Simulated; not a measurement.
# MgO (Periclase, Fm-3m): stress along the axis against strain, fitted and tested on a withheld row

The database entry behind the starting cell differs from later determinations by our own check (about 0.1 % long), so it need not match the best structure at ambient conditions.

System: MgO (Periclase, Fm-3m), 1 O and 1 Mg in the cell. From the study “MgO (Periclase, Fm-3m) under uniaxial strain along [001]”.

Method: DFT PBEsol, scalar-relativistic, plane waves, PAW; PAW set soft_1. Settings shared by all rows: cutoff 420 eV. The PAW files were made for PBE; the program adapts parts of them to the functional of the run, but their partial waves stay those of PBE, an approximation that was not tested in this session. Only the zone centre was solved, so an instability at another wavevector cannot show here.

Stress is positive in compression; energies are extrapolated to zero smearing, and E0 is that at rest; the edges not held and the atoms are relaxed in each cell.

Computed values, one withheld:

```tsv
strain (%)	stress along the axis (GPa)
-4	12.78
-3	9.01
-2	?
-1	2.66
0	-0.01
1	-2.36
2	-4.44
3	-6.27
4	-7.87
```

Q: Fit the rows given and predict the stress along the axis at strain = -2 %.

**Law.** Hooke's law makes the stress proportional to the strain at first, and higher-order elasticity bends the line, so a cubic is fitted; stress is positive in compression. In symbols, σ = c0 + c1 x + c2 x² + c3 x³, x in %, with stress along the axis in GPa.

**Fit.** Least squares on 8 rows gives c0 = -0.007924, c1 = -2.5037, c2 = 0.15374 and c3 = -0.0048402.

```tsv
strain (%)	computed	fit	computed − fit
-4	12.78	12.776	0.004
-3	9.01	9.018	-0.008
-1	2.66	2.654	0.006
0	-0.01	-0.008	-0.002
1	-2.36	-2.363	0.003
2	-4.44	-4.439	-0.001
3	-6.27	-6.266	-0.004
4	-7.87	-7.873	0.003
```

The slope at zero strain gives a Young’s modulus of −100 c1 = 250 GPa along [001].

**Prediction.** At strain = -2 % the law predicts 5.653 GPa. The computed value is 5.65 GPa, within one unit of its last digit of the prediction. The row lies between fitted rows, so this is an interpolation. The miss is of the size of the rounding of the printed values.

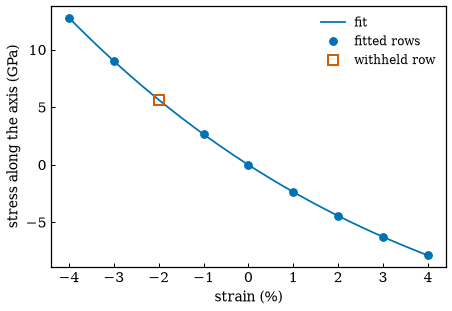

The rows, the fitted law and the withheld row.

Wall times in the study that this comes from, which may hold more runs than are used here (PBEsol, MgO, 2 atoms, cutoff 420 eV), all on 4 threads of Intel Xeon at 2.50GHz (Skylake/Cascade Lake), shared host:

| run | k-mesh | runs | wall time |
| --- | --- | --- | --- |
| cell relaxation | 10×10×10 | 1 | 14 s |
| cell relaxation | 12×12×12 | 9 | 9 to 27 s each |
| DFPT phonons | 12×12×12 | 9 | 34 to 66 s each |

[Logs are printed without paths, hosts, clocks, repeated set-up lines and the standing remarks that a program may print on its own settings, such as how far it seeks lower states.]

[Hosts, paths, dates, database ids (printed as entryN), source tags and the programs' standing remarks are cut or masked in the printed files.]
